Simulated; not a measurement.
Single-point calculation, with input and output: AlGaN$_{2}$

AlGaN$_{2}$ (8 atoms in the cell), computed with DFT LDA, scalar-relativistic, plane waves, PAW, PAW set soft_1, no spin polarisation.

The structure derives from a Materials Project entry.

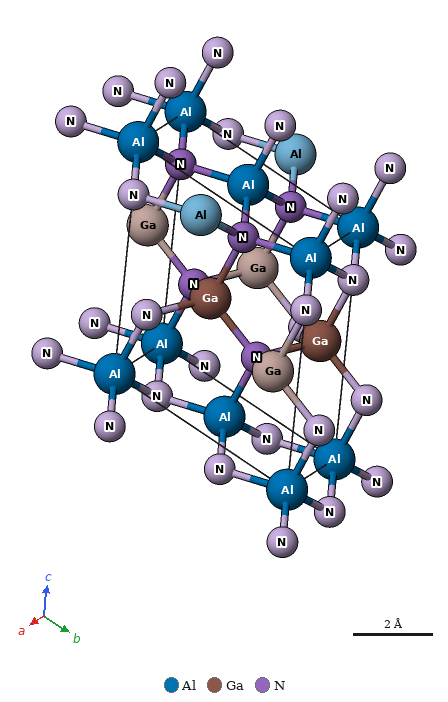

Fig. 1: The structure as given in the input (ball-and-stick view of the cell of the calculation, seen slightly off an axis; neighbours outside the cell are drawn fainter). Near neighbours in the crystal (not all of them lie inside the picture): Al has 4 N at 1.88 to 1.89 Å; Ga has 4 N at 1.92 to 1.94 Å; N has 3 Al at 1.89 Å and 1 Ga at 1.94 Å; N has 1 Al at 1.88 Å and 3 Ga at 1.92 Å.

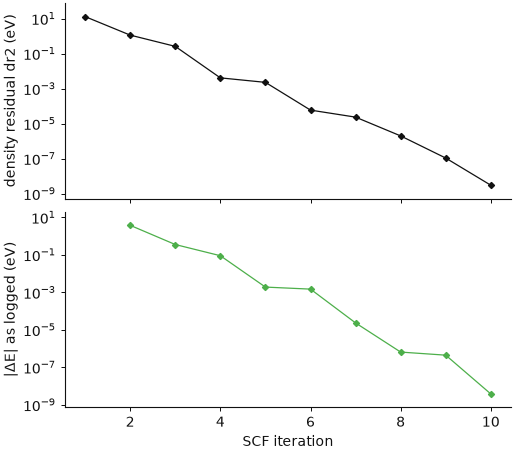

Fig. 2: Convergence of the self-consistent field: density residual dr2 and size of the energy change against the SCF iteration. The residual falls at every step.

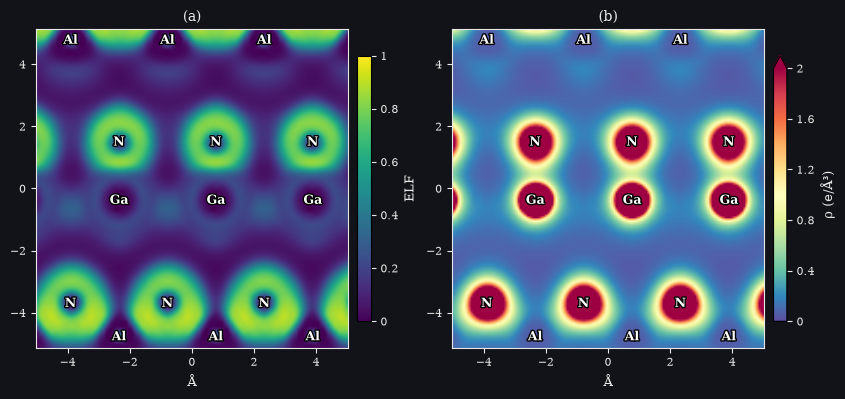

Fig. 3: (a) electron localisation function; (b) valence electron density on the (011) plane of the calculation cell. Atoms in the plane: Al, Ga and N. Ga–N (1.92 Å): ρ is about 0.78 e/Å³ halfway; the ELF is about 0.50 at the midpoint. Away from the nuclei the density in this plane falls to 0.04 e/Å³ at its lowest. In a PAW calculation such maps are meaningful between the atoms, not at the nuclei.

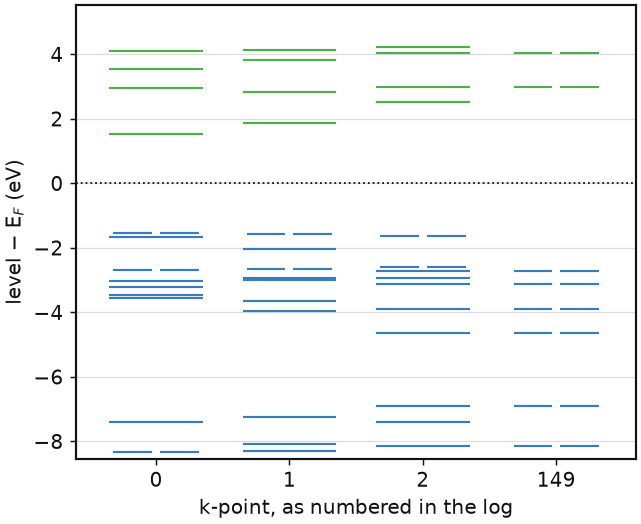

Fig. 4: Kohn–Sham levels near the Fermi level (dotted) at the few k-points that the log prints; levels within 0.02 eV of each other stand side by side. Among these points the highest filled and lowest empty levels are 3.09 eV apart, which is the gap on the mesh.

The input and output of the run follow.

## The input
```yaml
crystal:
  lattice:
    - [-3.1189806627, 0.0, 0.0]
    - [0.0, 5.4022329756, 0.0]
    - [1.5594903313, -2.7011164878, -5.0529358919]
  atoms:
    - { symbol: Al, position: [0.0002667762, 0.0002667762, 0.0005335524] }
    - { symbol: Al, position: [0.5002667762, 0.5002667762, 0.0005335524] }
    - { symbol: Ga, position: [0.2514161883, 0.918082855, 0.5028323767] }
    - { symbol: Ga, position: [0.7514161883, 0.418082855, 0.5028323767] }
    - { symbol: "N", position: [0.4435431254, 0.1102097921, 0.8870862508] }
    - { symbol: "N", position: [0.9435431254, 0.6102097921, 0.8870862508] }
    - { symbol: "N", position: [0.1865739051, 0.1865739051, 0.3731478101] }
    - { symbol: "N", position: [0.6865739051, 0.6865739051, 0.3731478101] }
basis:
  ecutwfc: 520.0
kpoints:
  mp_grid: { grid: [8, 8, 8] }
hamiltonian:
  xc: lda
  pseudopotentials: { kind: paw, paw: { folder: soft_1 } }
scf:
  occupations: { method: gaussian, width: 0.05 }
output:
  forces: true
  stress: true
  eigenvalues: true
  write_density: true
  write_potential: true
  elf: true
  volumetric_format: npy
```

Command:
```bash
dft run input.yaml --threads 2 --pin off --max-ram 4096MiB --backend cpu --events-out ev --progress --plain --runs-dir out
```

## Output
```
Warning: [file] the record states the generating functional pbe (its physics header spells it `PBE`), which answers neither for hamiltonian.xc's functional nor for the lda family's — results may be inconsistent (PPs are generated against a specific XC)
Warning: [file] the record states the generating functional pbe (its physics header spells it `PBE`), which answers neither for hamiltonian.xc's functional nor for the lda family's — results may be inconsistent (PPs are generated against a specific XC)
Warning: [file] the record states the generating functional pbe (its physics header spells it `PBE`), which answers neither for hamiltonian.xc's functional nor for the lda family's — results may be inconsistent (PPs are generated against a specific XC)
Engine: dft, aarch64-unknown-linux-gnu
Pseudopotentials: kind: paw
Pseudopotential: Al, paw, valence charge 3, recommended cutoff 420 eV (normal), [file]
Pseudopotential: Ga, paw, valence charge 13, recommended cutoff 420 eV (normal), [file]
Pseudopotential: N, paw, valence charge 5, recommended cutoff 420 eV (normal), [file]
Functional definition: SPW92
  exchange = slater_x
  correlation = pw_c
Crystal: 8 atoms, lattice volume = 85.139 Å³
Basis set: ecut = 520 eV, 2245 PW (Γ)
Bands: 34, of which v1, the nominal top of the filled ones, is band 26 counted from 1 (25 counted from 0)
Symmetry: 4 space group operations
Space group: P3m1 (ITA 156), of the structure as read, at distance tolerance 4.4e-5 Å
k-points: 150 of 512 (time reversal used)
Non-local potential: Al, projectors of the file, l = 0: 2, l = 1: 2, l = 2: 1
Non-local potential: Ga, projectors of the file, l = 0: 2, l = 1: 2, l = 2: 3, l = 3: 1
Non-local potential: N, projectors of the file, l = 0: 2, l = 1: 2, l = 2: 1
PAW form: soft (Blöchl's): semilocal exchange-correlation on the pseudo side does not see the compensation charge
PAW frozen core: Al, regenerated for the run's functional, and the local potential with it (the file was generated under x = pbe(κ = 0.804, μ = 0.2195149727645171), c = pbe(β = 0.06672455060314922))
PAW frozen core: Ga, regenerated for the run's functional, and the local potential with it (the file was generated under x = pbe(κ = 0.804, μ = 0.2195149727645171), c = pbe(β = 0.06672455060314922))
PAW frozen core: N, regenerated for the run's functional, and the local potential with it (the file was generated under x = pbe(κ = 0.804, μ = 0.2195149727645171), c = pbe(β = 0.06672455060314922))
PAW one-centre angular grid: Al, 110 points (default); XC on 64 Gauss nodes
PAW one-centre angular grid: Ga, 590 points (default); XC on 64 Gauss nodes
PAW one-centre angular grid: N, 110 points (default); XC on 64 Gauss nodes
Initial density: superposition of atomic densities (chi_scale 0.1, normalization cell, long waves kept (reshape's long-wave potential 0.13 eV rms))
Initial wavefunctions: pseudopotential atomic-orbital guess
Functional: x = slater, c = lda
SCF iter   1: F=—  HF=-9948.074555 eV  |F-HF|=—  |Δ(HF+E_count)|=         —  Δρ=1.24e-1  dr2=1.29e1  ethr=3.10e-3  ⟨swp⟩=6.2  Hψ=21431  notcnv=0  defer=7
preconditioner: auto → Resta (q_TF=auto, 2.513 Å⁻¹)  ε∞=4.0  [insulator: Δε(μ)=4.157 eV  Ē_g=16.657 eV  σ=0.050 eV  W_gap=1.00  n_scr=22 (ndim 8)  ℏωp=29.0 eV  f_vac=0.000  D(μ)=0.00/eV (n_scr^D=0)  ε∞_Penn≈4.0]
SCF iter   2: F=—  HF=-9944.311648 eV  |F-HF|=—  |Δ(HF+E_count)|=    3.76e0  Δρ=4.70e-2  dr2=1.13e0  ethr=3.10e-3  ⟨swp⟩=3.0  Hψ=11670  notcnv=0  defer=449
SCF iter   3: F=—  HF=-9943.956456 eV  |F-HF|=—  |Δ(HF+E_count)|=   3.55e-1  Δρ=2.02e-2  dr2=2.57e-1  ethr=2.18e-3  ⟨swp⟩=2.0  Hψ=5592  notcnv=0  defer=449
SCF iter   4: F=—  HF=-9943.866700 eV  |F-HF|=—  |Δ(HF+E_count)|=   8.98e-2  Δρ=2.42e-3  dr2=4.08e-3  ethr=4.95e-4  ⟨swp⟩=3.0  Hψ=9170  notcnv=0  defer=449
SCF iter   5: F=—  HF=-9943.868602 eV  |F-HF|=—  |Δ(HF+E_count)|=   1.90e-3  Δρ=2.34e-3  dr2=2.26e-3  ethr=7.85e-6  ⟨swp⟩=2.0  Hψ=9288  notcnv=0  defer=449
SCF iter   6: F=—  HF=-9943.867118 eV  |F-HF|=—  |Δ(HF+E_count)|=   1.48e-3  Δρ=3.11e-4  dr2=5.87e-5  ethr=4.36e-6  ⟨swp⟩=2.0  Hψ=7689  notcnv=0  defer=449
SCF iter   7: F=—  HF=-9943.867142 eV  |F-HF|=—  |Δ(HF+E_count)|=   2.32e-5  Δρ=1.67e-4  dr2=2.33e-5  ethr=1.13e-7  ⟨swp⟩=2.0  Hψ=8969  notcnv=0  defer=449
SCF iter   8: F=—  HF=-9943.867141 eV  |F-HF|=—  |Δ(HF+E_count)|=   6.46e-7  Δρ=5.61e-5  dr2=1.97e-6  ethr=4.48e-8  ⟨swp⟩=3.0  Hψ=8552  notcnv=0  defer=449
SCF iter   9: F=—  HF=-9943.867141 eV  |F-HF|=—  |Δ(HF+E_count)|=   4.42e-7  Δρ=1.00e-5  dr2=1.07e-7  ethr=3.80e-9  ⟨swp⟩=2.1  Hψ=6754  notcnv=0  defer=449
SCF iter  10: F=-9943.867141 eV  HF=-9943.867141 eV  |F-HF|=5.91e-10  |Δ(HF+E_count)|=   3.76e-9  Δρ=1.98e-6  dr2=3.00e-9  ethr=1.92e-10  ⟨swp⟩=14.0  Hψ=32388  notcnv=0
SCF 1 converged in 10 iterations: F = -9943.867141 eV  dr2 = 3.00e-9
  greatest PAW one-centre occupation: 0.996 electrons in one spin orbital (limit 2), on the Ga atom at site 3 (counted from 0), in its partial waves of l = 2
SCF converged after 10 iterations
Free energy (F): -9943.867141 eV
Harris-Foulkes:  -9943.867141 eV  (|F-HF|=5.91e-10)
Internal energy: -9943.867141 eV  (E = F + TS)
E sigma→0 (E₀):  -9943.867141 eV
Fermi energy:    10.085246 eV
--- Per-component energies (eV) ---
  E_band       = 1.279028
  E_kinetic    = 796.975622
  E_local      = -3994.777408  (includes V_loc(G=0)·N_el)
  E_nonlocal   = -9.318725
  E_hartree    = 2308.743430
  E_xc         = -439.924964
  E_vxc        = -476.554310  (∫ρ·V_xc dr)
  E_paw        = -5208.833217  (= ΣΔE_a)
  E_vpaw       = -932.532930  (= ΣTr[D̂ρ^β])
  E_aug_tail   = -0.000133  (compensation charges beyond the density's cutoff)
  E_ewald      = -3400.620319
  E_core_change = 3.888572  (= ΣΔE_core)
  E_smearing   = -0.000000  (= −TS)
  E_closure    = -0.000000  (closes the sum)
  Σ components = -9943.867141   (vs F -9943.867141, Δ=0.00e0)
--- Forces (eV/Å), atoms counted from 1 ---
  atom   1  Al     0.00000000     0.00004807     0.00266574
  atom   2  Al     0.00000000     0.00004807     0.00266574
  atom   3  Ga     0.00000000    -0.00002652     0.00203023
  atom   4  Ga     0.00000000    -0.00002652     0.00203023
  atom   5  N     -0.00000000    -0.00008395    -0.00235151
  atom   6  N     -0.00000000    -0.00008395    -0.00235151
  atom   7  N     -0.00000000     0.00006228    -0.00235034
  atom   8  N     -0.00000000     0.00006228    -0.00235034
  max |Σ_I F_I| component: 1.18e-5 eV/Å
--- Stress (GPa, compression-positive) ---
       -0.003393      -0.000000       0.000000
       -0.000000      -0.006437      -0.000028
        0.000000      -0.000031       0.008135
  P = ⅓ Tr σ = -0.0006 GPa (-0.006 kbar)
--- Band table (eV; the first three rows and the last of 150) ---
  k-point 0: bands = ["-7.1837", "-6.1127", "-5.8851", "-5.2431", "-4.7628", "-4.7628", "-4.6575", "-4.6041", "-4.4698", "-4.4698", "-4.4101", "-3.8237", "-3.5525", "-3.0031", "1.7471", "1.7667", "2.6917", "6.5352", "6.6283", "6.8645", "7.0737", "7.4045", "7.4045", "8.4252", "8.5396", "8.5396", "11.6303", "13.0558", "13.6199", "14.1818", "16.3615", "17.5607", "18.3069", "18.8903"]
  k-point 1: bands = ["-7.1325", "-6.1164", "-5.9036", "-5.2669", "-4.7629", "-4.7629", "-4.6561", "-4.6037", "-4.4701", "-4.4700", "-4.4100", "-3.8074", "-3.6884", "-2.9946", "1.8022", "2.0088", "2.8337", "6.1319", "6.4293", "7.0859", "7.1490", "7.4291", "7.4291", "8.0366", "8.5130", "8.5130", "11.9515", "12.9227", "13.9137", "14.2224", "16.3281", "17.7596", "18.2040", "18.8198"]
  k-point 2: bands = ["-6.9893", "-6.1256", "-5.9645", "-5.3203", "-4.7629", "-4.7629", "-4.6524", "-4.6030", "-4.4706", "-4.4706", "-4.4099", "-3.9933", "-3.7734", "-2.9741", "1.9354", "2.6952", "3.1884", "5.4447", "6.2036", "6.9660", "7.1583", "7.3668", "7.4944", "7.4944", "8.4430", "8.4430", "12.6205", "13.0695", "14.1227", "14.3153", "16.3577", "17.7436", "17.9466", "19.0480"]
  k-point 149: bands = ["-6.1256", "-6.1256", "-5.3203", "-5.3203", "-4.6524", "-4.6524", "-4.6030", "-4.6030", "-4.4099", "-4.4099", "-3.7734", "-3.7734", "-2.9741", "-2.9741", "1.9354", "1.9354", "3.1884", "3.1884", "5.4447", "5.4447", "6.2036", "6.2036", "6.9660", "6.9660", "7.3668", "7.3668", "13.0695", "13.0695", "14.1227", "14.1227", "16.3577", "16.3577", "17.7436", "17.7436"]
```

## Summary

| quantity | value |
| --- | --- |
| outcome | converged |
| space group (tolerance 0.01 Å) | P3m1 (156) |
| electrons treated | 52 |
| free energy | −9943.8671 eV |
| Fermi energy | 10.085 eV |
| gap on the k-point mesh | 3.09 eV |
| pressure | 0.00 GPa |
| largest force (length of the vector) | 0.003 eV/Å |
| hardware | 2 threads of Arm Neoverse N1, 98 GiB of memory available, shared host |
| wall time | 68 s (CPU time 2.2 min) |
| peak memory | 0.65 GiB |

## Remarks

Warnings of the run: the PAW datasets were made with another functional.
